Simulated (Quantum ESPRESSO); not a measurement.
# Angle-resolved view of monolayer T-TaS2

Aim: the bands that angle-resolved photoemission would see on monolayer T-TaS2, and the vacuum level. The plain 1×1 cell leaves out the charge-density wave that the real sheet forms. Spin–orbit coupling is left out of the bands unless a step names it.

Method: DFT, PBEsol, plane waves, ultrasoft GBRV pseudopotentials, scalar-relativistic, in Quantum ESPRESSO 7.5.

## (1) The starting structure

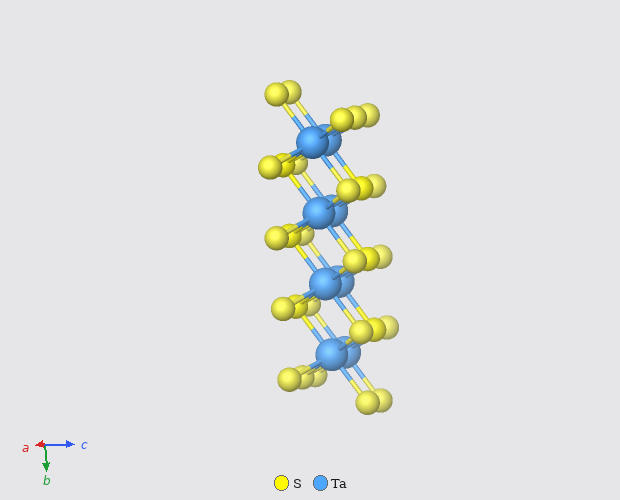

The starting structure, seen from the side, with the c axis across the page (sulfur yellow, tantalum blue). 1×3×1 cells are drawn. Some periodic images of atoms are drawn too.

The cell holds 3 atoms: 2 S and 1 Ta. Its edges and angles: a = 3.350 Å, b = 3.350 Å, c = 17.930 Å, α = 90.0°, β = 90.0°, γ = 120.0°. It derives from TaS2. How the cell was made: sheets cut from a layered crystal; 1 sheet; biaxial strain (%): 0. Regions: L1, 1 atom (1 S); L2, 1 atom (1 Ta); L3, 1 atom (1 S). Vacuum lies along c.

## (2) Relaxing the atoms

Levels and vacuum steps follow bond lengths, so the atoms are relaxed first. A dispersion term is on.

Input file relax.in:

```
&control
  calculation = 'relax'
  prefix = 'pes'
  outdir = './tmp'
  pseudo_dir = './pp'
  tprnfor = .true.
  nstep = 45
  forc_conv_thr = 0.00117
/
&system
  ibrav = 0
  nat = 3
  ntyp = 2
  ecutwfc = 40.0
  ecutrho = 200.0
  occupations = 'smearing'
  nbnd = 21
  smearing = 'fd'
  degauss = 0.00147
  nspin = 2
  starting_magnetization(2) = -0.046
  vdw_corr = 'dft-d3'
  dftd3_version = 4
/
&electrons
  conv_thr = 1.8e-08
  mixing_beta = 0.3
  electron_maxstep = 120
  mixing_mode = 'local-TF'
/
&ions
/
ATOMIC_SPECIES
S 32.0600 s_pbesol_v1.4.uspp.F.UPF
Ta 180.9479 ta_pbesol_v1.uspp.F.UPF
CELL_PARAMETERS angstrom
 3.350000000 0.000000000 0.000000000
 -1.675000000 2.901185103 0.000000000
 0.000000000 0.000000000 17.930000000
ATOMIC_POSITIONS crystal
S 0.333333333 0.666666667 0.581706637
Ta 0.000000000 0.000000000 0.500000000
S 0.666666667 0.333333333 0.418293363
K_POINTS automatic
6 6 1 0 0 0
```

On the command line:

```console
> OMP_NUM_THREADS=1 mpirun -n 4 pw.x -nk 4 -in relax.in > relax.out
```

Output:

```text
Program PWSCF v.7.5 starts

     This program is part of the open-source Quantum ESPRESSO suite
     for quantum simulation of materials; please cite
         "P. Giannozzi et al., J. Phys.:Condens. Matter 21 395502 (2009);
         "P. Giannozzi et al., J. Phys.:Condens. Matter 29 465901 (2017);
         "P. Giannozzi et al., J. Chem. Phys. 152 154105 (2020);
          URL
     in publications or presentations arising from this work. More details at

     Parallel version (MPI & OpenMP), running on       4 processor cores
     Number of MPI processes:                 4
     Threads/MPI process:                     1

     MPI processes distributed on     1 nodes
     34767 MiB available memory on the printing compute node when the environment starts

     Current dimensions of program PWSCF are:
     Max number of different atomic species (ntypx) = 10
     Max number of k-points (npk) =  40000
     Max angular momentum in pseudopotentials (lmaxx) =  4
     Message from routine setup:
     using ibrav=0 with symmetry is DISCOURAGED, use correct ibrav instead

     K-points division:     npool     =       4
     Subspace diagonalization in iterative solution of the eigenvalue problem:
     a serial algorithm will be used

     G-vector sticks info
     --------------------
     sticks:   dense  smooth     PW     G-vecs:    dense   smooth      PW
     Sum         559     439    139                56259    40187    6693

     Using Slab Decomposition

     bravais-lattice index     =            0
     lattice parameter (alat)  =       6.3306  a.u.
     unit-cell volume          =    1175.9724 (a.u.)^3
     number of atoms/cell      =            3
     number of atomic types    =            2
     number of electrons       =        25.00
     number of Kohn-Sham states=           21
     kinetic-energy cutoff     =      40.0000  Ry
     charge density cutoff     =     200.0000  Ry
     scf convergence threshold =      1.8E-08
     mixing beta               =       0.3000
     number of iterations used =            8  local-TF  mixing
     energy convergence thresh.=      1.0E-04
     force convergence thresh. =      1.2E-03
     Exchange-correlation= SLA  PW   PSX  PSC
                           (   1   4  10   8   0   0   0)
     nstep                     =           45

     celldm(1)=   6.330583  celldm(2)=   0.000000  celldm(3)=   0.000000
     celldm(4)=   0.000000  celldm(5)=   0.000000  celldm(6)=   0.000000

     crystal axes: (cart. coord. in units of alat)
               a(1) = (   1.000000   0.000000   0.000000 )
               a(2) = (  -0.500000   0.866025   0.000000 )
               a(3) = (   0.000000   0.000000   5.352239 )

     reciprocal axes: (cart. coord. in units 2 pi/alat)
               b(1) = (  1.000000  0.577350 -0.000000 )
               b(2) = (  0.000000  1.154701  0.000000 )
               b(3) = (  0.000000 -0.000000  0.186838 )

     PseudoPot. # 1 for S  read from file:
     ./pp/s_pbesol_v1.4.uspp.F.UPF
     Pseudo is Ultrasoft + core correction, Zval =  6.0
     Generated by new atomic code, or converted to UPF format
     Using radial grid of  907 points,  6 beta functions with:
                l(1) =   0
                l(2) =   0
                l(3) =   1
                l(4) =   1
                l(5) =   2
                l(6) =   2
     Q(r) pseudized with  8 coefficients,  rinner =    1.300   1.300   1.300
                                                       1.300   1.300

     PseudoPot. # 2 for Ta read from file:
     ./pp/ta_pbesol_v1.uspp.F.UPF
     Pseudo is Ultrasoft + core correction, Zval = 13.0
     Generated by new atomic code, or converted to UPF format
     Using radial grid of  921 points,  7 beta functions with:
                l(1) =   0
                l(2) =   0
                l(3) =   1
                l(4) =   1
                l(5) =   2
                l(6) =   2
                l(7) =   3
     Q(r) pseudized with  6 coefficients,  rinner =    1.300   1.300   1.300
                                                       1.300   1.300   1.300
                                                       1.300

     atomic species   valence    mass     pseudopotential
     S                 6.00    32.06000     S ( 1.00)
     Ta               13.00   180.94790     Ta( 1.00)

     Starting magnetic structure
     atomic species   magnetization
     S               0.000
     Ta             -0.046

     12 Sym. Ops., with inversion, found

   Cartesian axes

     site n.     atom                  positions (alat units)
         1        S      tau(   1) = (  -0.0000000   0.5773503   3.1134328  )
         2        Ta     tau(   2) = (   0.0000000   0.0000000   2.6761194  )
         3        S      tau(   3) = (   0.5000000   0.2886751   2.2388060  )

     --------------------------------------------
     DFT-D3 Dispersion Correction (3-body terms):
     --------------------------------------------
       Reference C6 values for interpolation:

         atom   Coordination number   C6
         S          0.000           268.01
         S          0.995           261.99
         S          1.990           251.62
         Ta         0.000          2327.65
         Ta         1.946          1319.50
         Ta         2.899           917.54

       Values used:

         atom   Coordination number  R0_AB[au]  C6      C8
         S          3.399            3.128    251.62  12327.25
         Ta        10.065            3.872    917.54 163439.10
         S          3.399            3.128    251.62  12327.25

         Molecular C6 ( Ry / a.u.^6 ) =      3830.07

     number of k points=     7  Fermi-Dirac smearing, width (Ry)=  0.0015
                       cart. coord. in units 2pi/alat
        k(    1) = (   0.0000000   0.0000000   0.0000000), wk =   0.0277778
        k(    2) = (   0.0000000   0.1924501   0.0000000), wk =   0.1666667
        k(    3) = (   0.0000000   0.3849002   0.0000000), wk =   0.1666667
        k(    4) = (   0.0000000  -0.5773503   0.0000000), wk =   0.0833333
        k(    5) = (   0.1666667   0.2886751   0.0000000), wk =   0.1666667
        k(    6) = (   0.1666667   0.4811252   0.0000000), wk =   0.3333333
        k(    7) = (   0.3333333   0.5773503   0.0000000), wk =   0.0555556

     Dense  grid:    56259 G-vectors     FFT dimensions: (  30,  30, 160)

     Smooth grid:    40187 G-vectors     FFT dimensions: (  25,  25, 144)

     Estimated max dynamical RAM per process >     151.97 MB

     Estimated total dynamical RAM >     525.48 MB
     Generating pointlists ...
[...]
iteration # 15     ecut=    40.00 Ry     beta= 0.30
     Davidson diagonalization with overlap
     ethr =  7.21E-11,  avg # of iterations =  3.1

     negative rho (up, down):  4.699E-02 4.699E-02

     total cpu time spent up to now is       94.6 secs

     total energy              =    -190.05560423 Ry
     estimated scf accuracy    <       0.00000001 Ry

     total magnetization       =     0.01 Bohr mag/cell
     absolute magnetization    =     0.01 Bohr mag/cell

     iteration # 16     ecut=    40.00 Ry     beta= 0.30
     Davidson diagonalization with overlap
     ethr =  5.04E-11,  avg # of iterations =  3.0

     negative rho (up, down):  4.699E-02 4.699E-02

     total cpu time spent up to now is       96.0 secs

     total energy              =    -190.05560405 Ry
     estimated scf accuracy    <       0.00000001 Ry

     total magnetization       =     0.01 Bohr mag/cell
     absolute magnetization    =     0.01 Bohr mag/cell

     iteration # 17     ecut=    40.00 Ry     beta= 0.30
     Davidson diagonalization with overlap
     ethr =  4.30E-11,  avg # of iterations =  3.9

     negative rho (up, down):  4.699E-02 4.699E-02

     total cpu time spent up to now is       97.5 secs

     total energy              =    -190.05560441 Ry
     estimated scf accuracy    <          1.6E-09 Ry

     total magnetization       =     0.00 Bohr mag/cell
     absolute magnetization    =     0.00 Bohr mag/cell

     iteration # 18     ecut=    40.00 Ry     beta= 0.30
     Davidson diagonalization with overlap
     ethr =  6.51E-12,  avg # of iterations =  2.7

     negative rho (up, down):  4.699E-02 4.699E-02

     total cpu time spent up to now is       98.9 secs

     total energy              =    -190.05560442 Ry
     estimated scf accuracy    <          7.1E-10 Ry

     total magnetization       =     0.00 Bohr mag/cell
     absolute magnetization    =     0.00 Bohr mag/cell

     iteration # 19     ecut=    40.00 Ry     beta= 0.30
     Davidson diagonalization with overlap
     ethr =  2.82E-12,  avg # of iterations =  3.1

     negative rho (up, down):  4.699E-02 4.699E-02

     total cpu time spent up to now is      100.4 secs

     total energy              =    -190.05560442 Ry
     estimated scf accuracy    <          2.2E-10 Ry

     total magnetization       =     0.00 Bohr mag/cell
     absolute magnetization    =     0.00 Bohr mag/cell

     iteration # 20     ecut=    40.00 Ry     beta= 0.30
     Davidson diagonalization with overlap
     ethr =  8.73E-13,  avg # of iterations =  3.4

     negative rho (up, down):  4.699E-02 4.699E-02

     total cpu time spent up to now is      101.8 secs

     total energy              =    -190.05560442 Ry
     estimated scf accuracy    <          3.1E-10 Ry

     total magnetization       =    -0.00 Bohr mag/cell
     absolute magnetization    =     0.00 Bohr mag/cell

     iteration # 21     ecut=    40.00 Ry     beta= 0.30
     Davidson diagonalization with overlap
     ethr =  8.73E-13,  avg # of iterations =  1.4

     negative rho (up, down):  4.699E-02 4.699E-02

     Magnetic moment per site  (integrated on atomic sphere of radius R)
     atom   1 (R=0.299)  charge=  4.2133  magn= -0.0000
     atom   2 (R=0.299)  charge=  9.4706  magn= -0.0000
     atom   3 (R=0.299)  charge=  4.2133  magn= -0.0000

     total cpu time spent up to now is      102.8 secs

     End of self-consistent calculation

 ------ SPIN UP ------------

[...]
k = 0.0000-0.5774 0.0000 (  5046 PWs)   bands (ev):

[...]
k = 0.1667 0.4811 0.0000 (  5006 PWs)   bands (ev):

[...]
k = 0.3333 0.5774 0.0000 (  4986 PWs)   bands (ev):

[...]
4.5467   6.5468   8.4390   8.5357   8.5357

 ------ SPIN DOWN ----------

          k = 0.0000 0.0000 0.0000 (  5001 PWs)   bands (ev):

[...]
4.2299   4.3718   4.7284   5.1744   5.4903

          k = 0.0000 0.1925 0.0000 (  5051 PWs)   bands (ev):

[...]
4.1712   4.9770   5.3512   5.9376   6.8999

          k = 0.0000 0.3849 0.0000 (  5023 PWs)   bands (ev):

[...]
4.5456   5.8804   6.3369   6.4373   7.0592

          k = 0.0000-0.5774 0.0000 (  5046 PWs)   bands (ev):

   -68.6384 -35.3716 -35.1456 -35.0436 -13.2393 -12.4955  -6.7955  -4.7989
    -4.2938  -3.8692  -2.7572  -1.8996  -1.0043   2.6170   3.1788   4.7796
     4.8014   4.9451   6.4554   7.1615   8.3979

          k = 0.1667 0.2887 0.0000 (  5037 PWs)   bands (ev):

   -68.6433 -35.2489 -35.1343 -35.0653 -13.6488 -13.0543  -5.1671  -5.0324
    -4.5235  -3.3508  -3.1297  -1.9554   0.4209   0.9019   2.5135   3.4993
     4.4537   5.9383   6.4123   6.9095   7.3500

          k = 0.1667 0.4811 0.0000 (  5006 PWs)   bands (ev):

   -68.6384 -35.3339 -35.1842 -35.0435 -13.0727 -12.7037  -6.1514  -5.1131
    -4.0868  -3.8564  -3.4538  -2.7435   0.2711   1.8488   2.9034   3.8258
     5.4424   6.3079   6.7404   7.6061   8.0860

          k = 0.3333 0.5774 0.0000 (  4986 PWs)   bands (ev):

   -68.6368 -35.2818 -35.2818 -35.0363 -12.7235 -12.7235  -5.4411  -5.2766
    -5.2766  -3.5494  -3.5494  -3.3775   1.4449   1.7936   1.7936   4.5467
     4.5467   6.5467   8.4390   8.5357   8.5357

     the Fermi energy is     0.2281 ev

!    total energy              =    -190.05560443 Ry
     estimated scf accuracy    <          7.6E-11 Ry
     smearing contrib. (-TS)   =      -0.00039084 Ry
     internal energy E=F+TS    =    -190.05521359 Ry

     The total energy is F=E-TS. E is the sum of the following terms:
     one-electron contribution =    -790.53065710 Ry
     hartree contribution      =     395.31814766 Ry
     xc contribution           =     -58.77378095 Ry
     ewald contribution        =     263.98109237 Ry
     DFT-D3 Dispersion         =      -0.05001558 Ry

     total magnetization       =    -0.00 Bohr mag/cell
     absolute magnetization    =     0.00 Bohr mag/cell

     convergence has been achieved in  21 iterations

     negative rho (up, down):  4.699E-02 4.699E-02

     Forces acting on atoms (cartesian axes, Ry/au):

     atom    1 type  1   force =     0.00000000    0.00000000    0.00002977
     atom    2 type  2   force =     0.00000000    0.00000000    0.00000000
     atom    3 type  1   force =     0.00000000    0.00000000   -0.00002977

     Total force =     0.000042     Total SCF correction =     0.000023
     SCF correction compared to forces is large: reduce conv_thr to get better values
     Energy error            =      1.2E-06 Ry
     Gradient error          =      3.0E-05 Ry/Bohr

     bfgs converged in   5 scf cycles and   4 bfgs steps
     (criteria: energy <  1.0E-04 Ry, force <  1.2E-03 Ry/Bohr)

     End of BFGS Geometry Optimization

     Final energy             =    -190.0556044264 Ry

     File ./tmp/pes.bfgs deleted, as requested
Begin final coordinates

ATOMIC_POSITIONS (crystal)
S                0.3333333330        0.6666666670        0.5841754130
Ta               0.0000000000       -0.0000000000        0.5000000000
S                0.6666666670        0.3333333330        0.4158245870
End final coordinates

     XML data file, charge density, pseudopotentials, collected wavefunctions

     Called by init_run:

     Called by electrons:

     Called by c_bands:

     Called by *egterg:

     Called by h_psi:
                                        0.00s GPU  (    1250 calls)

     General routines

     Parallel routines

=------------------------------------------------------------------------------=
   JOB DONE.
=------------------------------------------------------------------------------=
Note: The following floating-point exceptions are signalling: IEEE_UNDERFLOW_FLAG
Note: The following floating-point exceptions are signalling: IEEE_UNDERFLOW_FLAG
Note: The following floating-point exceptions are signalling: IEEE_UNDERFLOW_FLAG
Note: The following floating-point exceptions are signalling: IEEE_UNDERFLOW_FLAG
```

The job ended after 1.7 min (4 MPI ranks of Arm Neoverse V1, shared host).

Relaxation path:

```csv
step,energy less that of the first step (eV),largest force (eV/Å)
1,0.0000,0.7177
2,-0.0175,0.4671
3,-0.0283,0.2008
4,-0.0309,0.0150
5,-0.0310,0.0008
6,-0.0310,0.0008
```

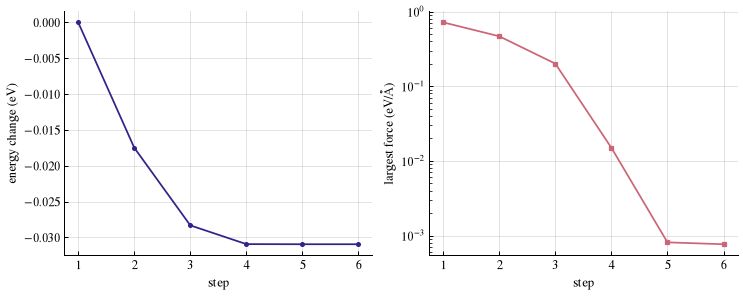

Energy and largest force along the relaxation.

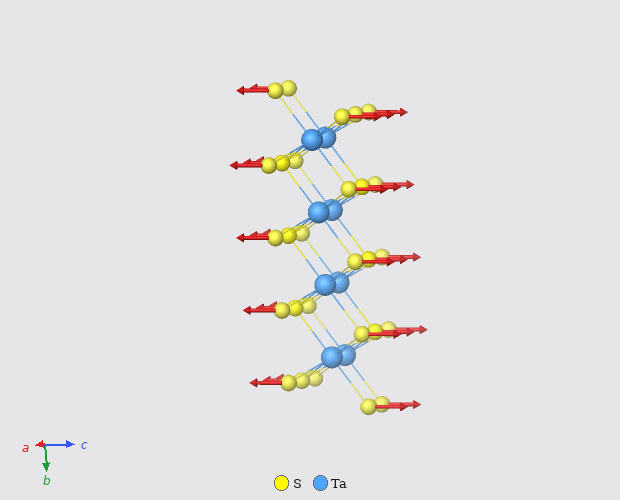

Displacements in the relaxation, exaggerated; the longest in the cell stands for 0.04 Å. 1×3×1 cells are drawn. Some periodic images of atoms are drawn too.

The atoms that moved most (Å):

```csv
atom,dx,dy,dz,length
S3,0.000,0.000,-0.044,0.044
S1,0.000,0.000,0.044,0.044
```

The relaxed structure:

```
CELL_PARAMETERS angstrom
3.35000 0.00000 0.00000
-1.67500 2.90118 0.00000
0.00000 0.00000 17.93000
ATOMIC_POSITIONS crystal
S 0.33333 0.66667 0.58418
Ta 0.00000 0.00000 0.50000
S 0.66667 0.33333 0.41582
```

This step gave:

```
free energy  : -2585.8382 eV
Fermi energy : 0.2281 eV
```

The relaxation ends 10 meV an atom lower, with a largest force of 7.7e-4 eV/Å.

(Part 1 of 3 ends here.)

[Logs are printed without paths, hosts, clocks, repeated set-up lines and the standing remarks that a program may print on its own settings, such as how far it seeks lower states.]

[Hosts, paths, dates, database ids (printed as entryN), source tags and the programs' standing remarks are cut or masked in the printed files.]

[Maps of the electrostatic potential energy from the unnamed code leave out the sawtooth potential of an applied field or a dipole correction, so their vacuum need not be flat; work functions include it.]
